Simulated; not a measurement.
# Bands by layer and vacuum level of the (110) face of hcp Sc (20-atom slab), part 2 of 2

Aim: the bands that angle-resolved photoemission would see on the (110) face of hcp Sc (20-atom slab), and the vacuum level.

DFT, PBEsol, plane-wave PAW, default files, scalar-relativistic.

So far: Starting point; Relaxation.

## Step 3: Bands by layer

This is the main run. States are solved along the surface zone's path and weighed by where they lie along the normal, since photoemission sees the top layers.

The input, input.yaml:

```yaml
crystal:
  lattice:
    - [5.2733, 0.0, 0.0]
    - [0.0, 5.7313561222, 0.0]
    - [0.0, 0.0, 30.8905]
  atoms:
    - { symbol: Sc, position: [0.75, 0.3168063239, 0.7345926049] }
    - { symbol: Sc, position: [0.25, 0.6831936761, 0.7345926049] }
    - { symbol: Sc, position: [0.75, 0.8263041576, 0.6835756406] }
    - { symbol: Sc, position: [0.25, 0.1736958424, 0.6835756406] }
    - { symbol: Sc, position: [0.75, 0.3282607217, 0.6334640514] }
    - { symbol: Sc, position: [0.25, 0.6717392783, 0.6334640514] }
    - { symbol: Sc, position: [0.75, 0.833333333, 0.580340234] }
    - { symbol: Sc, position: [0.25, 0.166666667, 0.580340234] }
    - { symbol: Sc, position: [0.75, 0.333333333, 0.526780078] }
    - { symbol: Sc, position: [0.25, 0.666666667, 0.526780078] }
    - { symbol: Sc, position: [0.75, 0.833333333, 0.473219922] }
    - { symbol: Sc, position: [0.25, 0.166666667, 0.473219922] }
    - { symbol: Sc, position: [0.75, 0.333333333, 0.419659766] }
    - { symbol: Sc, position: [0.25, 0.666666667, 0.419659766] }
    - { symbol: Sc, position: [0.75, 0.8282607217, 0.3665359486] }
    - { symbol: Sc, position: [0.25, 0.1717392783, 0.3665359486] }
    - { symbol: Sc, position: [0.75, 0.3263041576, 0.3164243594] }
    - { symbol: Sc, position: [0.25, 0.6736958424, 0.3164243594] }
    - { symbol: Sc, position: [0.75, 0.8168063239, 0.2654073951] }
    - { symbol: Sc, position: [0.25, 0.1831936761, 0.2654073951] }
kpoints:
  mp_grid: { grid: [8, 8, 1] }
scf:
  occupations: { method: fermi_dirac, width: 0.05 }
  n_extra_bands: 28
hamiltonian:
  xc: pbesol
  pseudopotentials: { kind: paw }
output:
  forces: true
  write_potential: true
  volumetric_format: []
  efg: { contact_densities: true }
  dos:
    projected:
      site_lists:
        layer_1: [0, 1]
        layer_2: [2, 3]
        layer_3: [5, 4]
        middle: [8, 9, 10, 11]
        other_layers: [6, 7, 12, 13, 14, 15, 16, 17, 18, 19]
    de: 0.05
    e_range: [-30, 12]
    method: { smearing: { sigma: 0.15, scheme: gaussian } }
  eigenstates:
    kpoints:
      - [0.5, 0.0, 0.0]
      - [0.45, 0.0, 0.0]
      - [0.4, 0.0, 0.0]
      - [0.35, 0.0, 0.0]
      - [0.3, 0.0, 0.0]
      - [0.25, 0.0, 0.0]
      # [... 28 more points ...]
      - [0.5, 0.125, 0.0]
      - [0.5, 0.0625, 0.0]
    e_range: [-8.0, 4.0]
    unfold:
      supercell_matrix: [[1, 0, 0], [0, 1, 0], [0, 0, 1]]
      layers:
        axis: 3
        edges: [0.135918, 0.34148, 0.423925, 0.576075, 0.658518, 0.86408]
```

Run with:

```console
dft run input.yaml --threads 4 --pin off --max-ram 12288MiB --backend cpu --events-out ev --progress --plain --runs-dir out
```

Numbers of over 12 decimals in the logs are rounded to 6 here.

The program printed:

```text
[...]
Crystal: 20 atoms, lattice volume = 933.609 Å³
Basis set: ecut = 420 eV, 18205 PW (Γ), exchange–correlation on 72×80×432 points (8 copies of the dense FFT grid, shifted against one another)
Bands: 138, of which v1, the nominal top of the filled ones, is band 110 counted from 1 (109 counted from 0)
Symmetry: 8 space group operations
[...]
k-points: 25 of 64
[...]
SCF iter   1: F=—  HF=-42222.150428 eV  |F-HF|=—  |Δ(HF+E_count)|=         —  Δρ=3.67e-3  dr2=2.68e-1  ethr=1.77e-3  ⟨swp⟩=11.0  Hψ=17686  notcnv=0
[...]
SCF iter   9: F=-42222.126335 eV  HF=-42222.126335 eV  |F-HF|=1.08e-8  |Δ(HF+E_count)|=   5.91e-8  Δρ=1.77e-6  dr2=7.92e-8  ethr=4.55e-11  ⟨swp⟩=13.6  Hψ=25992  notcnv=0
SCF 1 converged in 9 iterations: F = -42222.126335 eV  dr2 = 7.92e-8
[...]
NSCF: frozen V_eff on 36 k-points
[...]
SCF converged after 9 iterations
Free energy (F): -42222.126335 eV
[...]
Internal energy: -42221.730890 eV  (E = F + TS)
E sigma→0 (E₀):  -42221.928613 eV
Entropy (-TS):   -0.395444 eV (-19.772 meV/atom)
Fermi energy:    3.392712 eV
[...]
--- Forces (eV/Å), atoms counted from 1 ---
  atom   1  Sc     0.00000000     0.00705614     0.00138161
  atom   2  Sc    -0.00000000    -0.00705614     0.00138161
  atom   3  Sc    -0.00000000    -0.01255451     0.00825142
  atom   4  Sc     0.00000000     0.01255451     0.00825142
  atom   5  Sc    -0.00000000     0.01007969    -0.01166840
  atom   6  Sc     0.00000000    -0.01007969    -0.01166840
  atom   7  Sc     0.00000000    -0.02198735    -0.19147330
  atom   8  Sc     0.00000000     0.02198735    -0.19147330
  atom   9  Sc    -0.00000000    -0.00006499    -0.02642103
  atom  10  Sc     0.00000000     0.00006499    -0.02642103
  atom  11  Sc    -0.00000000    -0.00006499     0.02642103
  atom  12  Sc     0.00000000     0.00006499     0.02642103
  atom  13  Sc    -0.00000000    -0.02198735     0.19147330
  atom  14  Sc    -0.00000000     0.02198735     0.19147330
  atom  15  Sc    -0.00000000     0.01007969     0.01166840
  atom  16  Sc     0.00000000    -0.01007969     0.01166840
  atom  17  Sc    -0.00000000    -0.01255451    -0.00825142
  atom  18  Sc     0.00000000     0.01255451    -0.00825142
  atom  19  Sc     0.00000000     0.00705614    -0.00138161
  atom  20  Sc    -0.00000000    -0.00705614    -0.00138161
  max |Σ_I F_I| component: 3.51e-17 eV/Å
--- PAW observables at the nuclei: V_zz in 10²¹ V/m², potentials from the cell's mean, atoms counted from 1 ---
  atom   1  Sc V_zz =    +1.985222   η = 0.3706   by run symmetry: allowed
            electrostatic potential = -2361.419887 V   contact ρ = 48433.602261 e/Å³
  atom   2  Sc V_zz =    +1.985222   η = 0.3706   by run symmetry: allowed
            electrostatic potential = -2361.419887 V   contact ρ = 48433.602261 e/Å³
  atom   3  Sc V_zz =    -1.861310   η = 0.6944   by run symmetry: allowed
            electrostatic potential = -2362.322868 V   contact ρ = 48432.781247 e/Å³
  atom   4  Sc V_zz =    -1.861310   η = 0.6944   by run symmetry: allowed
            electrostatic potential = -2362.322868 V   contact ρ = 48432.781247 e/Å³
  atom   5  Sc V_zz =    -0.590035   η = 0.9525   by run symmetry: allowed
            electrostatic potential = -2362.344831 V   contact ρ = 48432.625561 e/Å³
  atom   6  Sc V_zz =    -0.590035   η = 0.9525   by run symmetry: allowed
            electrostatic potential = -2362.344831 V   contact ρ = 48432.625561 e/Å³
  atom   7  Sc V_zz =    +0.716513   η = 0.3556   by run symmetry: allowed
            electrostatic potential = -2362.262789 V   contact ρ = 48432.685155 e/Å³
  atom   8  Sc V_zz =    +0.716513   η = 0.3556   by run symmetry: allowed
            electrostatic potential = -2362.262789 V   contact ρ = 48432.685155 e/Å³
  atom   9  Sc V_zz =    +0.876108   η = 0.3073   by run symmetry: allowed
            electrostatic potential = -2362.196725 V   contact ρ = 48432.620096 e/Å³
  atom  10  Sc V_zz =    +0.876108   η = 0.3073   by run symmetry: allowed
            electrostatic potential = -2362.196725 V   contact ρ = 48432.620096 e/Å³
  atom  11  Sc V_zz =    +0.876108   η = 0.3073   by run symmetry: allowed
            electrostatic potential = -2362.196725 V   contact ρ = 48432.620096 e/Å³
  atom  12  Sc V_zz =    +0.876108   η = 0.3073   by run symmetry: allowed
            electrostatic potential = -2362.196725 V   contact ρ = 48432.620096 e/Å³
  atom  13  Sc V_zz =    +0.716513   η = 0.3556   by run symmetry: allowed
            electrostatic potential = -2362.262789 V   contact ρ = 48432.685155 e/Å³
  atom  14  Sc V_zz =    +0.716513   η = 0.3556   by run symmetry: allowed
            electrostatic potential = -2362.262789 V   contact ρ = 48432.685155 e/Å³
  atom  15  Sc V_zz =    -0.590035   η = 0.9525   by run symmetry: allowed
            electrostatic potential = -2362.344831 V   contact ρ = 48432.625561 e/Å³
  atom  16  Sc V_zz =    -0.590035   η = 0.9525   by run symmetry: allowed
            electrostatic potential = -2362.344831 V   contact ρ = 48432.625561 e/Å³
  atom  17  Sc V_zz =    -1.861310   η = 0.6944   by run symmetry: allowed
            electrostatic potential = -2362.322868 V   contact ρ = 48432.781247 e/Å³
  atom  18  Sc V_zz =    -1.861310   η = 0.6944   by run symmetry: allowed
            electrostatic potential = -2362.322868 V   contact ρ = 48432.781247 e/Å³
  atom  19  Sc V_zz =    +1.985222   η = 0.3706   by run symmetry: allowed
            electrostatic potential = -2361.419887 V   contact ρ = 48433.602261 e/Å³
  atom  20  Sc V_zz =    +1.985222   η = 0.3706   by run symmetry: allowed
            electrostatic potential = -2361.419887 V   contact ρ = 48433.602261 e/Å³
--- Band table (eV; the first three rows and the last of 25) ---
  k-point 0: bands = [... 106 lower, 3.0334, 3.0388, 3.0651, 3.1403, 3.1991, 3.2406, 3.3800, 3.3827, ... 24 higher]
  k-point 1: bands = [... 106 lower, 3.0097, 3.0474, 3.1245, 3.1480, 3.1711, 3.2184, 3.3744, 3.3795, ... 24 higher]
  k-point 2: bands = [... 106 lower, 3.0668, 3.0810, 3.1538, 3.1803, 3.1942, 3.2780, 3.3194, 3.3657, ... 24 higher]
  k-point 24: bands = [... 106 lower, 3.4864, 3.4864, 3.5844, 3.5844, 3.5844, 3.5844, 3.6818, 3.6818, ... 24 higher]
```

Elapsed: 2.1 min, on 4 threads of AMD EPYC 7R13 (Zen 3), shared host; peak memory 5.1 GiB.

The column dr2 measures how far the density is from self-consistency, as an energy; F and HF (Harris–Foulkes) agree once it is small.

This step gave:

| Property | Result |
| --- | --- |
| free energy | -42222.1263 eV |
| energy at zero smearing | -42221.9286 eV |
| smearing term TS | 0.3954 eV |
| Fermi energy | 3.393 eV |
| zero of energy | Fermi level |
| share of occupied states in no projected shell | 0.0149 of the occupied states in the window |
| DOS at the Fermi level | 47.30 states/eV/cell |
| work function, upper face | 3.221 eV |
| work function, lower face | 3.221 eV |

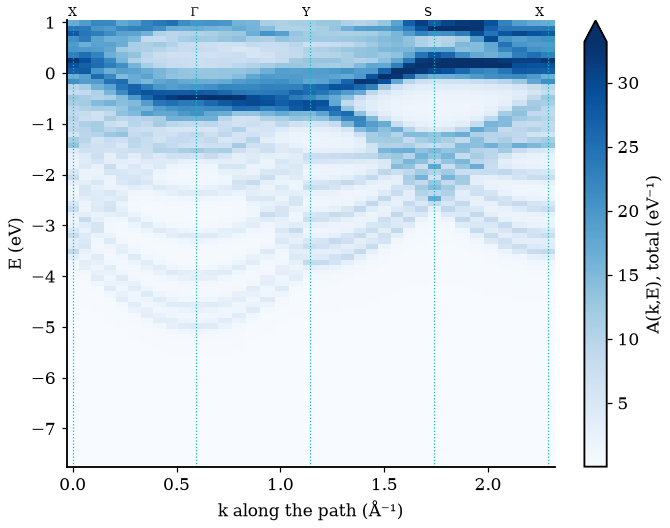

A(k,E), total over k along the path and E. Zero: Fermi level.

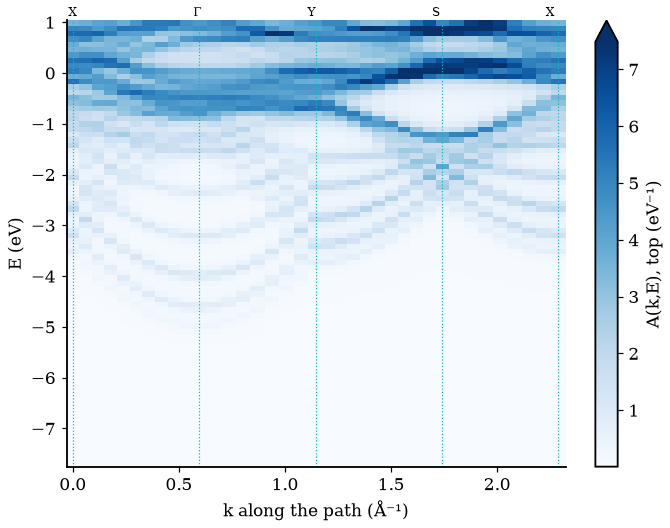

A(k,E), top over k along the path and E. Zero: Fermi level.

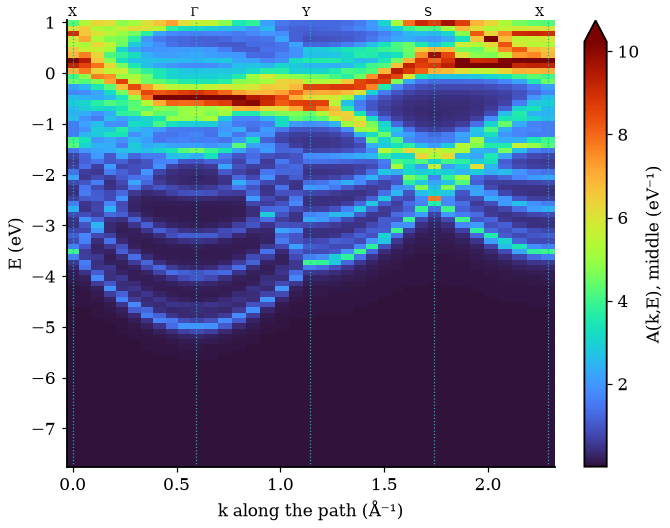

A(k,E), middle over k along the path and E. Zero: Fermi level.

Peaks of A(k,E) at the labelled points: for each region the eleven nearest the zero at most, each over 6 % of that point's highest, and the highest may be left out; weight and spread sum the levels within three half widths or 0.3 eV, so near peaks share levels. Peaks of the spectral function, the first 40 of 108 rows:

```tsv
point	weight on	E (eV)	A (1/eV)	weight near the peak	rms spread of levels (eV)
X	total	-1.06	10.89	4	0.105
X	total	-0.86	11.36	6	0.178
X	total	-0.62	12.25	6	0.156
X	total	-0.48	12.45	4	0.077
X	total	-0.16	21.21	10	0.117
X	total	0.1	29.74	18	0.167
X	total	0.22	32.65	16	0.133
X	total	0.46	19.95	16	0.2
X	total	0.76	28.26	12	0.12
X	top	-1.06	2.34	0.867	0.105
X	top	-0.86	2.505	1.452	0.182
X	top	-0.62	3.387	1.604	0.149
X	top	-0.48	3.48	1.177	0.077
X	top	-0.16	5.564	2.239	0.117
X	top	0.08	5.578	3.624	0.183
X	top	0.28	5.71	3.15	0.169
X	top	0.56	3.788	2.851	0.19
X	top	0.74	6.207	2.843	0.145
X	top	0.88	5.045	2.499	0.123
X	middle	-1.38	5.549	1.37	0.015
X	middle	-1.06	1.736	0.808	0.092
X	middle	-0.86	3.158	1.396	0.154
X	middle	-0.64	3.305	1.532	0.149
X	middle	-0.5	2.576	0.93	0.075
X	middle	-0.16	4.572	2.183	0.115
X	middle	0.22	12.1	5.158	0.13
X	middle	0.46	6.55	5.135	0.193
X	middle	0.76	8.943	3.268	0.108
Γ	total	-1.52	12.22	5	0.14
Γ	total	-1.26	10.49	4	0.132
Γ	total	-0.74	21.96	14	0.159
Γ	total	-0.48	32.76	17	0.156
Γ	total	-0.02	14.59	6	0.116
Γ	total	0.28	7.897	5	0.181
Γ	total	0.44	8.005	4	0.155
Γ	total	0.66	12.14	6	0.166
Γ	top	-1.52	1.83	0.834	0.139
Γ	top	-1.26	2.132	0.747	0.131
Γ	top	-0.74	4.808	2.583	0.141
Γ	top	-0.5	5.241	2.833	0.16
```

The DOS has structure finer than the step of the table below, so its rows give means over 2 eV, whole bins alone (the curve runs from -30.0 to 0.725 eV). Peaks (eV: height): total -28.6: 73.4, -27.8: 227, -0.1: 47.4; Sc 3d -0.1: 40.6; Sc 4s -1.5: 6.88; Sc 4p* 0.0: 5.22; Sc 3p -28.6: 73.0, -27.8: 226.

* holds the states left over by the projection beside any projected weight of its own. Table of DOS by E, zero at the Fermi level; means over each step; values in states/eV/cell:

```tsv
E (eV)	total	Sc 3d	Sc 4s	Sc 4p*	Sc 3p
-28	60.0	0.175	0.176	0	59.6
-26	0	0	0	0	0
-24	0	0	0	0	0
-22	0	0	0	0	0
-20	0	0	0	0	0
-18	0	0	0	0	0
-16	0	0	0	0	0
-14	0	0	0	0	0
-12	0	0	0	0	0
-10	0	0	0	0	0
-8	0	0	0	0	0
-6	0.0234	0	0.0233	9.8e-5	0
-4	2.93	0.137	2.74	0.0556	0
-2	11.3	5.22	5.65	0.392	0
```

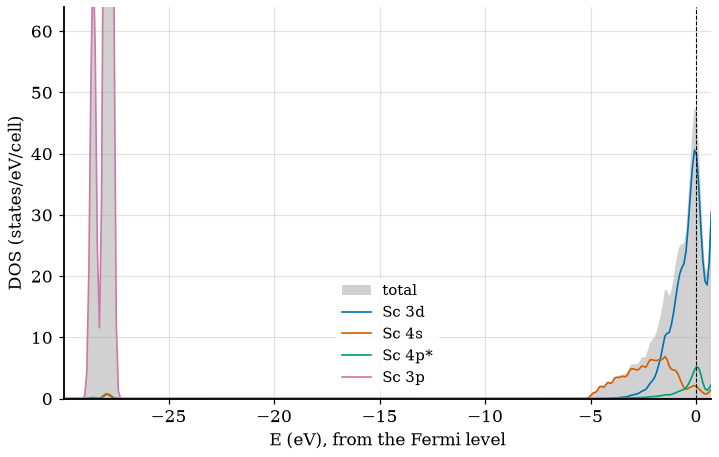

DOS, plotted against E. The peaks of deep states run off the scale.

Simulated valence spectra by photon energy, shown to 13 eV, since a deeper line would dwarf them at some energies; the 100 % can be that line's tail at the edge; this run's widths, added to any smearing of the DOS itself: Gaussian 0.3 eV, Lorentzian 0.1 eV plus 0.08 an eV of depth. The intensity by binding energy, zero at the Fermi level; values in % of the maximum within 13 eV:

```tsv
binding energy (eV)	21.2 eV	40.8 eV	1486.7 eV	9251.7 eV
0	65.3	66.5	66.3	25.1
2	13.2	12.3	65.9	96.2
4	0.920	0.900	28.3	43.7
6	0.152	0.146	7.27	4.47
8	0.0714	0.0686	7.66	3.45
10	0.0422	0.0406	9.18	3.83
12	-	0.0269	11.5	4.65
```

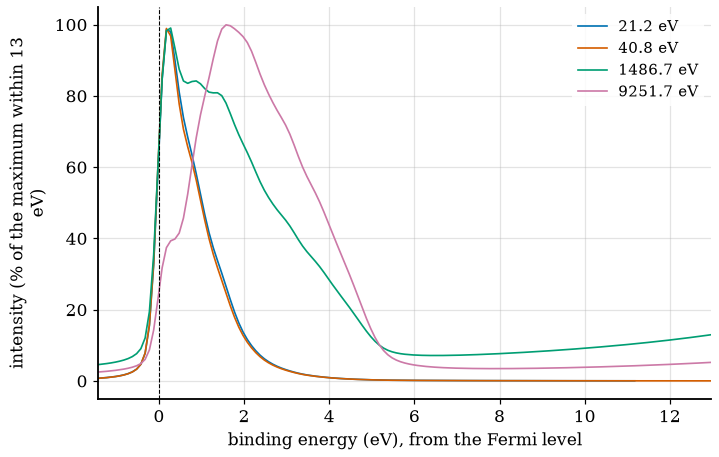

Intensity against binding energy.

Maxima picked by a test of local sharpness, so broad peaks and shoulders can be missing; peaks within 0.45 eV of a curve's cut are left out. Valence peaks, by row:

```tsv
photon energy (eV)	binding energy (eV)	height (% of the maximum within 13 eV)	main shell	its share (%)
21.2	0.2	100	Sc 3d	99.65
40.8	0.2	100	Sc 3d	99.66
1487	27.95	1975	Sc 3p	99.95
1487	0.85	84.26	Sc 3d	51.84
1487	0.25	100	Sc 3d	72.77
9252	27.95	779.2	Sc 3p	99.81
9252	1.6	100	Sc 4s	96.86
```

The planar mean, electrostatic potential oscillates, so the rows of the table below give means over windows of 1.57 Å about each position, cut where the curve ends. Its maxima inside the range that stand out by 2 % of the span (Å: eV): 9.0: -3.84, 10.6: -3.94, 12.2: -3.22, 13.7: -3.25, 15.4: -3.19, 17.2: -3.25, 18.7: -3.22, 20.3: -3.94, 21.9: -3.84. Its minima: 8.3: -7.51, 9.7: -7.19, 11.3: -7.34, 13.0: -7.25, 14.6: -7.26, 16.3: -7.26, 17.9: -7.25, 19.6: -7.34, 21.2: -7.19, 22.6: -7.51.

From the Fermi level. Planar mean, electrostatic potential against z; means over each step:

```tsv
z (Å)	planar mean, electrostatic potential (eV)
0.79	3.22
2.35	3.22
3.92	3.22
5.49	3.08
7.06	0.280
8.63	-5.62
10.20	-5.56
11.77	-5.22
13.34	-5.21
14.91	-5.22
16.48	-5.25
18.05	-5.28
19.62	-5.47
21.19	-5.49
22.76	-5.04
24.33	2.09
25.90	3.17
27.47	3.22
29.04	3.22
30.61	3.22
```

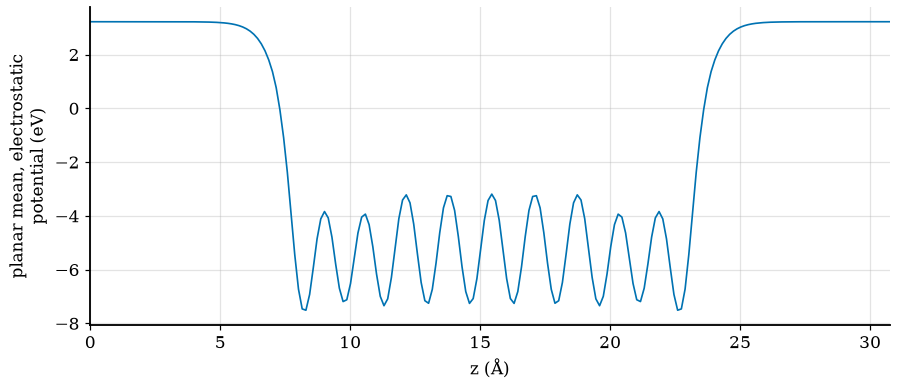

Planar mean, electrostatic potential against z.

The intensity, Sc L-alpha has structure finer than the step of the table below, so its rows give means over 2 eV, whole bins alone (the curve runs from -30.0 to 1.43 eV). Peaks (eV: height): -0.3: 99.4.

Shapes are the site's partial DOS without matrix elements, which overweights lines from ligand s bands. Table of intensity, Sc L-alpha by emission energy less the core level's binding energy, zero at the Fermi level; means over each step:

```tsv
emission energy less the core level's binding energy (eV)	intensity, Sc L-alpha (% of the unpolarised maximum)
-28	0.323
-26	0.134
-24	0.0475
-22	0.0302
-20	0.0264
-18	0.0276
-16	0.0320
-14	0.0403
-12	0.0546
-10	0.0806
-8	0.134
-6	0.281
-4	1.48
-2	23.2
0	52.2
```

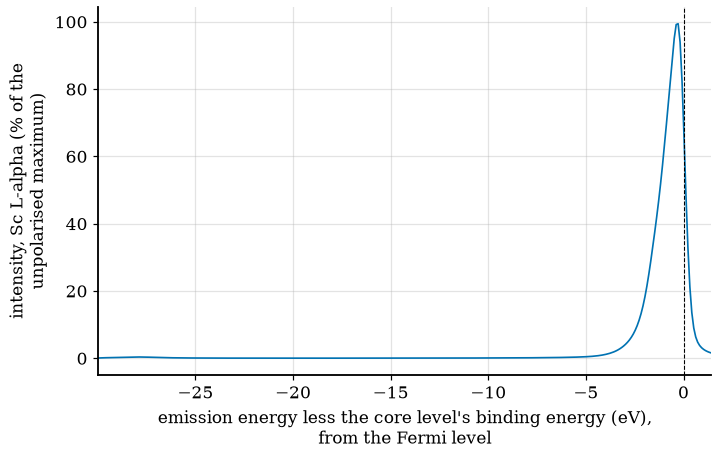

Intensity, Sc L-alpha against emission energy less the core level's binding energy.

The spectra weight each projected shell by its atomic cross section (Dirac–Hartree–Slater) and angular factor, for unpolarised light with the analyser at 54.7° from the beam. Broadening, on top of any smearing of the DOS itself: a Gaussian of 0.3 eV and a Lorentzian of 0.1 eV plus 0.08 times the binding energy (full widths), Fermi edge at 77 K. Each atom is damped by exp[−depth/(λ cos θ)], θ = 0° from the normal, λ from the universal curve. Curves are cut 10 eV under the photon energy, above any shell that the free atom's threshold puts out of reach, or at the lower edge of the window: 11.2 eV at 21.2 eV, 26.8 eV at 40.8 eV, 30 eV at 1486.7 eV and 30 eV at 9251.7 eV. A star in tables and legends marks shells that hold the states left over by the projection (1.5 % of the filled ones), a stand-in for orbitals that the files don't project on. Dipole terms alone, which is rough above 3 keV; no background, satellites or final-state effects.

Share of each shell in the spectrum's area (%), by photon energy:

```tsv
shell	21.2 eV	40.8 eV	1486.7 eV	9251.7 eV
Sc 4s	1.4	1.7	2.6	11.2
Sc 3p	0.0	0.0	95.9	88.6
Sc 3d	98.4	98.2	1.4	0.2
```

Regions along c: top from 20.3 to 26.7 Å, middle from 13.1 to 17.8 Å.

States with weight above 0.08 nearest the zero at X of the zone, within the window kept, -5.0 to 1.0 eV (levels that the program groups as degenerate share a row):

```tsv
E (eV)	weight, total	weight, top	weight, middle
-0.17	2.00	0.62	0.33
-0.16	2.00	0.52	0.44
0.03	2.00	0.34	0.67
0.07	2.00	0.52	0.14
0.11	2.00	0.24	0.60
0.21	2.00	0.37	0.91
0.22	2.00	0.12	1.10
0.28	2.00	0.45	0.57
0.32	2.00	0.45	0.34
0.46	2.00	0.28	0.83
```

States with weight above 0.08 nearest the zero at Y of the zone, within the window kept, -5.0 to 1.0 eV (levels that the program groups as degenerate share a row):

```tsv
E (eV)	weight, total	weight, top	weight, middle
-0.56	2.00	0.37	0.56
-0.43	2.00	0.20	0.55
-0.38	2.00	0.45	0.31
-0.29	2.00	0.06	1.17
-0.25	2.00	0.63	0.49
-0.11	2.00	0.33	0.65
-0.01	2.00	0.56	0.40
0.06	2.00	0.98	0.00
0.23	2.00	0.37	0.65
0.42	2.00	0.36	0.61
```

States with weight above 0.08 nearest the zero at S of the zone, within the window kept, -5.0 to 1.0 eV (levels that the program groups as degenerate share a row):

```tsv
E (eV)	weight, total	weight, top	weight, middle
-1.86	4.00	0.95	1.28
-1.57	4.00	0.52	1.76
-1.26	4.00	1.39	0.25
0.00	4.00	1.72	0.24
0.09	4.00	0.47	1.79
0.19	4.00	1.16	0.59
0.29	4.00	0.63	0.89
0.40	4.00	0.19	2.07
0.84	4.00	1.63	0.27
0.86	4.00	1.81	0.08
```

The largest force component on a free atom is 0.013 eV/Å, so the atoms are at rest for these settings too. At the Fermi level the DOS is 47.30 states/eV a cell, and on the broadened curves Sc 3d holds 85 % of the total there.

## Step 4: Outcome

| Quantity | Value |
| --- | --- |
| work function | 3.22 eV |
| Sc 3d centre of the filled part above −10 eV, from the plotted curve, middle | -0.81 eV |
| Sc 3d centre of the filled part above −10 eV, from the plotted curve, layer 1 | -0.64 eV |
| Sc 3d centre of the filled part above −10 eV, from the plotted curve, layer 3 | -0.83 eV |

The Fermi level of the (110) face of hcp Sc (20-atom slab) lies 3.22 eV below the vacuum. Only the strongest levels a point were stored, too few to count surface states. At 21.2 eV the valence spectrum has its highest listed peak within 10.8 eV at 0.2 eV (Sc 3d). At 1486.7 eV the valence spectrum has its highest listed peaks within 13 eV at 0.2 eV (Sc 3d) and 0.8 eV (Sc 3d), and the deeper Sc 3p line at 27.9 eV is higher still (without the spin–orbit splitting that a measurement shows). The shell named is the one with most of the intensity, cross sections included, not always the one with most states there. In the main run, from 1486.7 eV towards hard X-rays the Sc 4s share grows by 9 points, as its cross section falls more slowly with photon energy than those of the shells it gains on.

[Logs are printed without paths, hosts, clocks, repeated set-up lines and the standing remarks that a program may print on its own settings, such as how far it seeks lower states.]

[Hosts, paths, dates, database ids (printed as entryN), source tags and the programs' standing remarks are cut or masked in the printed files.]

[Maps of the electrostatic potential energy from the program leave out the sawtooth potential of an applied field or a dipole correction, so their vacuum need not be flat; work functions include it.]
